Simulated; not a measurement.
## The self-interstitial N_i (4-fold void) in GaN (F-43m) at charge −3

One charge state (−3) of a self-interstitial in GaN (F-43m), run in a cell of 54 host atoms with 1 N put in.

Method: plane-wave PAW DFT, r2SCAN and HSE06; relaxation and single points of a defect supercell at fixed charge in a uniform background.

## 1. The starting structure

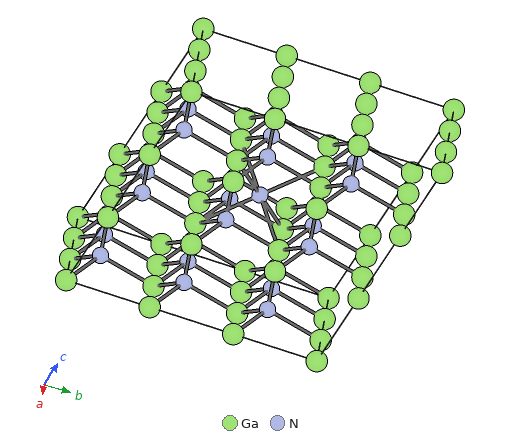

The starting structure, seen from a free direction (gallium green, nitrogen light blue). Bonds to atoms that aren't drawn are left out. Some periodic images of atoms are drawn too.

The cell holds 55 atoms: 27 Ga and 28 N. Its edges and angles: a = 9.542 Å, b = 9.542 Å, c = 9.542 Å, α = 60.0°, β = 60.0°, γ = 60.0°. It derives from GaN (space group F-43m). Nearest the centre at fractional (0.167, 0.833, 0.833): N55 at 0.00 Å, N14 at 1.95 Å, N6 at 1.95 Å, N36 at 1.95 Å, N18 at 1.95 Å, Ga35 at 2.25 Å, Ga23 at 2.25 Å, Ga13 at 2.25 Å. The cell carries charge −3.

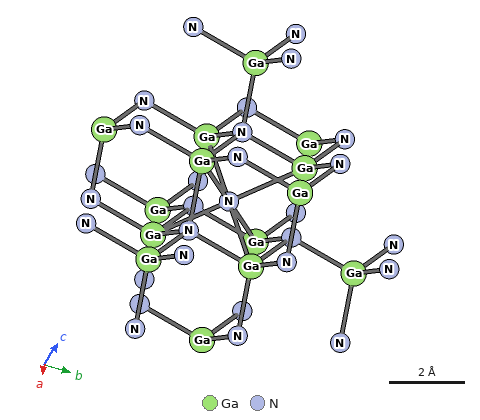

The atoms within 5 Å of the centre.

As a file:

```xyz
55
Lattice="0.0000 6.7473 6.7473 6.7473 0.0000 6.7473 6.7473 6.7473 0.0000" Properties=species:S:1:pos:R:3 pbc="T T T"
Ga    0.0000    0.0000    0.0000
N     1.1245    1.1245    1.1245
Ga    2.2491    2.2491    0.0000
N     3.3736    3.3736    1.1245
Ga    4.4982    4.4982    0.0000
N     5.6227    5.6227    1.1245
Ga    2.2491    0.0000    2.2491
N     3.3736    1.1245    3.3736
Ga    4.4981    2.2491    2.2491
N     5.6228    3.3736    3.3736
Ga    6.7473    4.4982    2.2491
N     7.8719    5.6227    3.3736
Ga    4.4982    0.0000    4.4982
N     5.6227    1.1245    5.6227
Ga    6.7473    2.2491    4.4982
N     7.8719    3.3736    5.6227
Ga    8.9964    4.4982    4.4982
N    10.1209    5.6227    5.6227
Ga    0.0000    2.2491    2.2491
N     1.1245    3.3736    3.3736
Ga    2.2491    4.4981    2.2491
N     3.3736    5.6228    3.3736
Ga    4.4982    6.7473    2.2491
N     5.6227    7.8719    3.3736
Ga    2.2491    2.2491    4.4981
N     3.3736    3.3736    5.6228
Ga    4.4981    4.4981    4.4981
N     5.6228    5.6228    5.6228
Ga    6.7473    6.7473    4.4981
N     7.8719    7.8719    5.6228
Ga    4.4982    2.2491    6.7473
N     5.6227    3.3736    7.8719
Ga    6.7473    4.4981    6.7473
N     7.8719    5.6228    7.8719
Ga    8.9964    6.7473    6.7473
N    10.1209    7.8719    7.8719
Ga    0.0000    4.4982    4.4982
N     1.1245    5.6227    5.6227
Ga    2.2491    6.7473    4.4982
N     3.3736    7.8719    5.6227
Ga    4.4982    8.9964    4.4982
N     5.6227   10.1209    5.6227
Ga    2.2491    4.4982    6.7473
N     3.3736    5.6227    7.8719
Ga    4.4981    6.7473    6.7473
N     5.6228    7.8719    7.8719
Ga    6.7473    8.9964    6.7473
N     7.8719   10.1209    7.8719
Ga    4.4982    4.4982    8.9964
N     5.6227    5.6227   10.1209
Ga    6.7473    6.7473    8.9964
N     7.8719    7.8719   10.1209
Ga    8.9964    8.9964    8.9964
N    10.1209   10.1209   10.1209
N    11.2454    6.7473    6.7473
```

Screening for the image-charge correction: ε∞ = 6.00, ε0 = 10.56, computed on the host (DFPT, PBEsol).

The cell's shortest repeat is 9.5 Å.

The total moment is held at 2 μB.

## 2. Geometry, r2SCAN

Random displacements of about 0.05 Å break the site symmetry at the start, so that the relaxation can reach a distorted minimum if there is one. Forces are taken on a 2×2×2 shifted mesh. The cell holds 3 electrons more than the neutral one, with a uniform background that keeps it neutral on the whole. The moment is locked at 2 μB to get this spin state; other moments, where tried, are runs of their own.

qm3_M2.relax/input.yaml reads:

```yaml
crystal:
  lattice:
    - [0.0, 2.24909695, 2.24909695]
    - [2.24909695, 0.0, 2.24909695]
    - [2.24909695, 2.24909695, 0.0]
  atoms:
    - { symbol: Ga, position: [0.0, 0.0, 0.0] }
    - { symbol: "N", position: [0.25, 0.25, 0.25] }
  supercell: [3, 3, 3]
  defects:
    - { interstitial: { symbol: "N", position: [0.166667, 0.833333, 0.833333] } }
total_charge: -3
basis:
  ecutwfc: 500
  xc_grid: 2
hamiltonian:
  xc: r2scan
  pseudopotentials: { kind: paw, paw: { folder: soft_1 } }
kpoints:
  mp_grid: { grid: [2, 2, 2], shift: [0.5, 0.5, 0.5] }
magnetization:
  spin_polarized: true
  initial_magnetization: 2
  spin_locking: { lock_magnetization: hard }
scf:
  occupations: { method: fixed }
  max_iter: 60
output:
  forces: true
  charged_corrections:
    epsilon: 6.0
    static_epsilon: 10.56
    defect_position: [0.166667, 0.833333, 0.833333]
relax:
  f_tol: 0.02
  max_steps: 60
  random_displacement: { amplitude: 0.05, seed: 8177 }
checkpoint:
  write: "../qm3_M2.relax.run"
  compress: false
  write_wavefunctions: true
  write_every: 100000
```

On the command line:

```bash
$ dft run input.yaml --threads 32 --pin off --max-ram 84787MiB --backend cuda --events-out ev --progress --plain --runs-dir out --max-vram 78GiB
```

Numbers of over 12 decimals in the logs are rounded to 6 here.

Log:

```text
[... repeated set-up lines and file paths are left out, and long positions are rounded to six places ...]
Warning: This run holds its total moment fixed (magnetization.spin_locking.lock_magnetization: hard) and mixes its density by anderson or broyden (scf.mixing.algorithm, typed or taken by auto). [...]
Engine: dft, aarch64-unknown-linux-gnu
Pseudopotentials: kind: paw
Pseudopotential: Ga, paw, valence charge 13, recommended cutoff 500 eV (meta_gga), soft_1/Ga.paw
Pseudopotential: N, paw, valence charge 5, recommended cutoff 500 eV (meta_gga), soft_1/N.paw
Functional definition: r2SCAN
  parameter k0 = 0.174
  parameter k1 = 0.065
  parameter a1 = 4.9479
  exchange = r2scan_x(k0 = k0, k1 = k1, a1 = a1)
  correlation = r2scan_c
[...]
Crystal: 55 atoms, lattice volume = 614.353 Å³
Basis set: ecut = 500 eV, 15593 PW (Γ), exchange–correlation on 144×144×144 points (8 copies of the dense FFT grid, shifted against one another)
Bands: 303, of which v1, the nominal top of the filled ones, is band 247 counted from 1 (246 counted from 0)
Symmetry: 1 space group operations
k-points: 4 of 8 (time reversal used)
Non-local potential: Ga, projectors of the file, l = 0: 2, l = 1: 2, l = 2: 3, l = 3: 1
Non-local potential: N, projectors of the file, l = 0: 2, l = 1: 2, l = 2: 1
PAW form: soft (Blöchl's): semilocal exchange-correlation on the pseudo side does not see the compensation charge
PAW frozen core: Ga, regenerated for the run's functional (the file was generated under x = pbe(κ = 0.804, μ = 0.219515), c = pbe(β = 0.066725))
PAW frozen core: N, regenerated for the run's functional (the file was generated under x = pbe(κ = 0.804, μ = 0.219515), c = pbe(β = 0.066725))
PAW one-centre angular grid: Ga, 590 points (default); XC on 160 Gauss nodes
PAW one-centre angular grid: N, 302 points (default); XC on 160 Gauss nodes
Initial density: superposition of atomic densities (chi_scale 0.1, normalization cell, long waves kept (reshape's long-wave potential 0.22 eV rms))
Starting moments: Σ|m| = 2 μB on 55 of 55 sites
Initial wavefunctions: pseudopotential atomic-orbital guess
[...]
Functional: x = r2scan, c = r2scan; τ floored in thin density (d = 2e-4 eV/Å³)
SCF iter   1: F=—  HF=-113103.912601 eV  |Δ(HF+E_count)|=         —  Δρ=5.21e-2 (↑4.92e-2 ↓5.21e-2)  dr2=5.88e1  dr2_τ=2.06e0  dr2_m=4.07e-1  M=2.000 μB ∫|m|=2.015 μB  Hψ=6433
preconditioner: auto → Resta (q_TF=auto, 2.631 Å⁻¹)  ε∞=4.7  [insulator: Δε(μ)=0.065 eV  Ē_g=17.298 eV  n_scr=168 (ndim 8)  ℏωp=33.3 eV  f_vac=0.000  ε∞_Penn≈4.7]
spin=Collinear: Resta preconditioning applied to the charge; magnetization (m = ρ↑ − ρ↓) channel mixes plain (no charge-response kernel on spin).
SCF iter   2: F=—  HF=-113096.528500 eV  |Δ(HF+E_count)|=    7.38e0  Δρ=3.25e-2 (↑3.25e-2 ↓3.16e-2)  dr2=2.07e1  dr2_τ=9.93e-2  dr2_m=6.15e-2  M=2.000 μB ∫|m|=2.143 μB  Hψ=4162  κ⁻¹=1.0e0(r=1)
[...]
SCF iter  12: F=-113096.418647 eV  HF=-113096.418640 eV  |Δ(HF+E_count)|=   1.58e-5  Δρ=1.59e-5 (↑1.59e-5 ↓1.56e-5)  dr2=2.04e-6  dr2_τ=2.30e-8  dr2_m=3.06e-8  M=2.000 μB ∫|m|=2.268 μB  Hψ=6408
SCF 1 converged in 12 iterations: F = -113096.418647 eV  dr2 = 2.04e-6
  greatest PAW one-centre occupation: 0.995 electrons in one spin orbital (limit 2), on the Ga atom at site 12 (counted from 0), in its partial waves of l = 2
relax step   1: F+E_penalty+E_count = -113096.41864714 eV  Δ(F+E_penalty+E_count) = +0.000e0 eV  max|allowed force component| = 3.374e0 eV/Å  Δτ_max = 0.0000 Å  (12 SCF iters, dr2 threshold 1.00e-5 eV, accepted)
[... the SCF cycles and remarks between the steps are left out from here to the last step ...]
relax step   2: F+E_penalty+E_count = -113100.01085807 eV  Δ(F+E_penalty+E_count) = -3.592e0 eV  max|allowed force component| = 2.533e0 eV/Å  Δτ_max = 0.1656 Å  (8 SCF iters, dr2 threshold 1.00e-4 eV, accepted)
relax step   3: F+E_penalty+E_count = -113101.75827734 eV  Δ(F+E_penalty+E_count) = -1.747e0 eV  max|allowed force component| = 1.010e0 eV/Å  Δτ_max = 0.2000 Å  (8 SCF iters, dr2 threshold 1.00e-4 eV, accepted)
relax step   4: F+E_penalty+E_count = -113102.08638156 eV  Δ(F+E_penalty+E_count) = -3.281e-1 eV  max|allowed force component| = 4.263e-1 eV/Å  Δτ_max = 0.2000 Å  (8 SCF iters, dr2 threshold 1.00e-4 eV, accepted)
relax step   5: F+E_penalty+E_count = -113102.30633959 eV  Δ(F+E_penalty+E_count) = -2.200e-1 eV  max|allowed force component| = 7.232e-1 eV/Å  Δτ_max = 0.2000 Å  (9 SCF iters, dr2 threshold 2.89e-5 eV, accepted)
relax step   6: F+E_penalty+E_count = -113102.40678687 eV  Δ(F+E_penalty+E_count) = -1.004e-1 eV  max|allowed force component| = 7.711e-1 eV/Å  Δτ_max = 0.1922 Å  (8 SCF iters, dr2 threshold 9.31e-5 eV, accepted)
relax step   7: F+E_penalty+E_count = -113102.58951568 eV  Δ(F+E_penalty+E_count) = -1.827e-1 eV  max|allowed force component| = 3.026e-1 eV/Å  Δτ_max = 0.2000 Å  (9 SCF iters, dr2 threshold 1.00e-4 eV, accepted)
relax step   8: F+E_penalty+E_count = -113102.62088958 eV  Δ(F+E_penalty+E_count) = -3.137e-2 eV  max|allowed force component| = 2.762e-1 eV/Å  Δτ_max = 0.0834 Å  (8 SCF iters, dr2 threshold 1.41e-5 eV, accepted)
relax step   9: F+E_penalty+E_count = -113102.63167651 eV  Δ(F+E_penalty+E_count) = -1.079e-2 eV  max|allowed force component| = 2.428e-1 eV/Å  Δτ_max = 0.0323 Å  (8 SCF iters, dr2 threshold 1.18e-5 eV, accepted)
relax step  10: F+E_penalty+E_count = -113102.65167637 eV  Δ(F+E_penalty+E_count) = -2.000e-2 eV  max|allowed force component| = 9.382e-2 eV/Å  Δτ_max = 0.1633 Å  (8 SCF iters, dr2 threshold 4.56e-5 eV, accepted)
relax step  11: F+E_penalty+E_count = -113102.65438345 eV  Δ(F+E_penalty+E_count) = -2.707e-3 eV  max|allowed force component| = 3.231e-2 eV/Å  Δτ_max = 0.0229 Å  (8 SCF iters, dr2 threshold 1.31e-6 eV, accepted)
[...]
relax step  12: F+E_penalty+E_count = -113102.65470116 eV  Δ(F+E_penalty+E_count) = -3.177e-4 eV  max|allowed force component| = 7.637e-3 eV/Å  Δτ_max = 0.0083 Å  (8 SCF iters, accepted)
[...]
SCF iter   2: F=-113102.654701 eV  HF=-113102.654701 eV  |Δ(HF+E_count)|=   6.82e-8  Δρ=1.42e-6 (↑1.40e-6 ↓1.42e-6)  dr2=2.45e-8  dr2_τ=1.89e-10  dr2_m=1.24e-11  M=2.000 μB ∫|m|=2.210 μB  Hψ=4553
SCF 13 converged in 2 iterations: F = -113102.654701 eV  dr2 = 2.45e-8
[...]
NSCF: frozen V_eff on 4 k-points
the band table was solved once a step of the walk had ended and its energy, with any forces and stress, was formed, with the checks that follow a solve (7766 applications of the Hamiltonian). They found nothing against the state; [...]
SCF converged after 2 iterations
Stability not checked: this state was not tested for a lower state beside it, because the mixer in use, unlike msr1, does not test its closes by its own steps (another_mixer; see scf.mixing.algorithm and scf.lower_state_search)
Magnetization: 2.0000 μB (248.0000 up, 246.0000 down)
Absolute magnetization: 2.1777 μB (∫|ρ↑−ρ↓|, with the PAW one-centre terms)
Spin contamination: 0.0115 ħ² per cell (⟨S²⟩ above its minimum at these occupations)
Per-site moments (μB) at R_I (Å): [(0.00192474, 0.797794), (0.021118, 0.804511), (0.00337421, 0.801782), [... 6 left out ...]
Free energy (F): -113102.654701 eV
Harris-Foulkes:  -113102.654701 eV  (|F-HF|=7.10e-8)
Internal energy: -113102.654701 eV  (E = F + TS)
E sigma→0 (E₀):  -113102.654701 eV
Fermi energy:    12.877669 (↑ 13.336202, ↓ 10.752811) eV
--- Per-component energies (eV) ---
  E_band       = -302.776731
  E_kinetic    = 6690.785873
  E_local      = -38223.169987  (includes V_loc(G=0)·N_el)
  E_nonlocal   = -1389.482711
  E_hartree    = 24273.096670
  E_xc         = -3226.129097
  E_vxc        = -3920.240268  (∫ρ·V_xc dr)
  E_paw        = -57946.318759  (= ΣΔE_a)
  E_vpaw       = -12221.272332  (= ΣTr[D̂ρ^β])
  E_aug_tail   = 0.000638  (compensation charges beyond the density's cutoff)
  E_vtau       = 214.408820  (kinetic-family band-sum trace: ∫τ·v_τ [+ j·A + Jᵃ·Aᵃ] dr)
  E_ewald      = -43262.976750
  E_core_change = -18.460579  (= ΣΔE_core)
  E_smearing   = -0.000000  (= −TS)
  E_closure    = 0.000000  (closes the sum)
  E_deformation_potential = -54.795941  (in the stress; not in F)
  Σ components = -113102.654701   (vs F -113102.654701, Δ=0.00e0)
--- Forces (eV/Å), atoms counted from 1 ---
  atom   1  Ga    -0.00018917    -0.00033301    -0.00021529
  atom   2  N     -0.00027822    -0.00054017    -0.00109328
  [... 2 atoms left out ...]
  atom   5  Ga    -0.00573778     0.00090522    -0.00083375
  atom   6  N      0.00174958    -0.00132207     0.00004735
  [... 49 more lines of this table ...]
  max |Σ_I F_I| component: 3.16e-3 eV/Å
--- Charged-cell corrections in eV (Makov–Payne, q = -3.000 e, ε = 10.560) ---
  F (periodic)     = -113102.654701  (uncorrected; the corrections below are reported, never added to it)
  E_corr1          = +2.084814  (monopole, q²α_M/2εL)
  F Makov-Payne    = -113100.569888  (F + E_corr1; no measured alignment; for a localised charge, not one spread in a band: unchecked)
  no potential alignment in this run, which stands beside a crystal: run the host's input off dft write-host-input, and read the two finished runs by dft place-levels (neither reads a slab, a wire or a sheet, whose cell leaves a vacuum)
--- Band table (eV; the first three rows and the last of 8) ---
  k-point 0 ↑: bands = ["-7.3097", "-6.8065", "-6.6506", "-6.5867", "-6.5845", "-6.5030", "-6.4882", "-6.4559", "-6.4444", "-6.4118", [... rest cut ...]
  k-point 1 ↑: bands = ["-7.1228", "-6.9346", "-6.7938", "-6.6824", "-6.6438", "-6.4915", "-6.4602", "-6.4241", "-6.3854", "-6.3770", [... rest cut ...]
--- Relaxed structure (12 steps of the walk, 12 accepted, 0 SCFs on fresh bases) ---
  F+E_penalty+E_count = -113102.65470116 eV   max|allowed force component| = 7.637e-3 eV/Å
  atoms:
    - { symbol: Ga, position: [0.001290, 0.001820, 0.002519] }
    - { symbol: N, position: [0.083535, 0.086683, 0.087312] }
    [... 2 atoms left out ...]
    - { symbol: Ga, position: [0.003297, -0.013518, 0.678698] }
    - { symbol: N, position: [0.080892, 0.094615, 0.754526] }
  [... 49 more lines of this table ...]
```

Wall time 26 s (1 × NVIDIA GB200 with 32 threads of Arm Neoverse V2, shared host); peak memory 3.5 GiB.

Relaxation path:

| step | energy less that of the first step (eV) | largest force component (eV/Å) |
| --- | --- | --- |
| 1 | 0.0000 | 3.3741 |
| 2 | -3.5922 | 2.5333 |
| 3 | -5.3396 | 1.0103 |
| 4 | -5.6677 | 0.4263 |
| 5 | -5.8877 | 0.7232 |
| 6 | -5.9881 | 0.7711 |
| 7 | -6.1709 | 0.3026 |
| 8 | -6.2022 | 0.2762 |
| 9 | -6.2130 | 0.2428 |
| 10 | -6.2330 | 0.0938 |
| 11 | -6.2357 | 0.0323 |
| 12 | -6.2361 | 0.0076 |

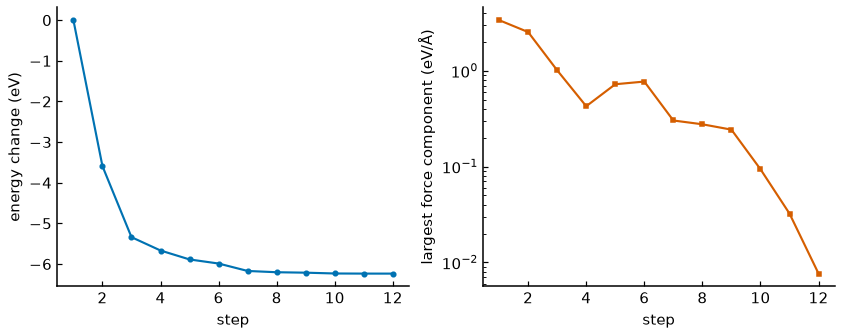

Energy and largest force along the relaxation.

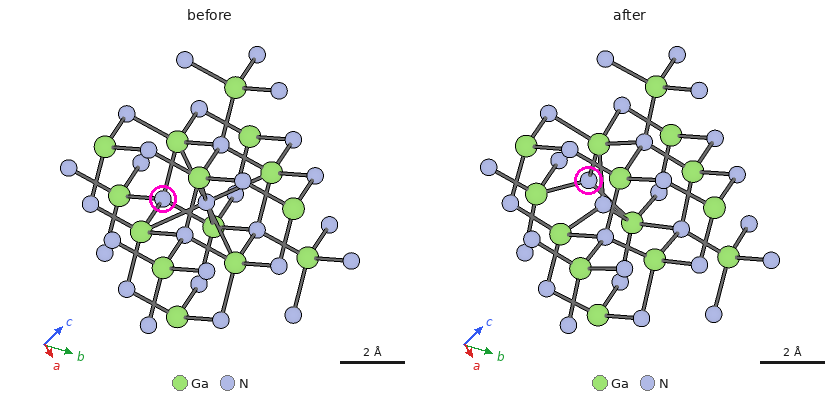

Before and after: the atoms that start within 5 Å of the centre. N18, which moves most, is ringed if it is among them.

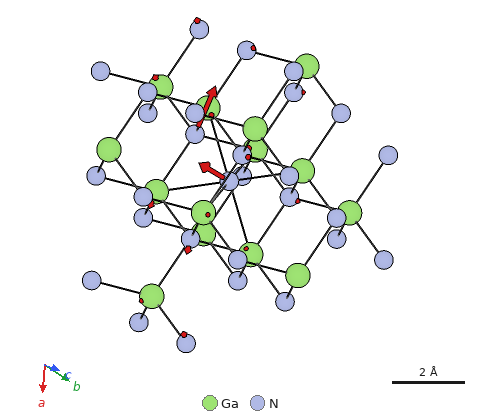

Displacements in the relaxation from the typed sites near the centre, exaggerated, the mean shift taken out; the longest in the cell stands for 1.12 Å.

The atoms that moved most (Å, from the sites as typed, ahead of the random displacement, the mean shift of all atoms taken out):

| atom | dx | dy | dz | length |
| --- | --- | --- | --- | --- |
| N18 | 0.431 | -0.729 | -0.731 | 1.119 |
| N55 | -0.692 | -0.349 | -0.349 | 0.850 |
| N36 | -0.047 | 0.157 | 0.156 | 0.226 |
| Ga35 | -0.083 | 0.146 | 0.146 | 0.222 |
| Ga17 | -0.082 | -0.104 | -0.103 | 0.168 |
| N54 | -0.044 | -0.113 | -0.113 | 0.166 |
| Ga5 | -0.014 | 0.104 | -0.064 | 0.123 |
| N14 | 0.102 | 0.066 | 0.015 | 0.123 |

The largest force component ends at 0.0076 eV/Å, within the tolerance of 0.02 eV/Å. The energy fell by 6.24 eV, counted from the randomly displaced start.

Neighbours of N55 at the end:

| atom | distance (Å) |
| --- | --- |
| Ga35 | 1.783 |
| Ga5 | 1.940 |
| Ga13 | 1.941 |
| N18 | 2.130 |
| N36 | 2.355 |
| N6 | 2.574 |
| N14 | 2.575 |
| Ga23 | 2.662 |
| Ga31 | 2.662 |

[end of part 1 of 2]

[Logs are printed without paths, hosts, clocks, repeated set-up lines and the standing remarks that a program may print on its own settings, such as how far it seeks lower states.]

[Hosts, paths, dates, database ids (printed as entryN), source tags and the programs' standing remarks are cut or masked in the printed files.]

[A defect's name tells the site on which it was built; relaxed atoms can leave that site.]

[For some hosts the program warned that the k-mesh of the response run may be too coarse for force constants and the static dielectric constant; such warnings are not shown here.]
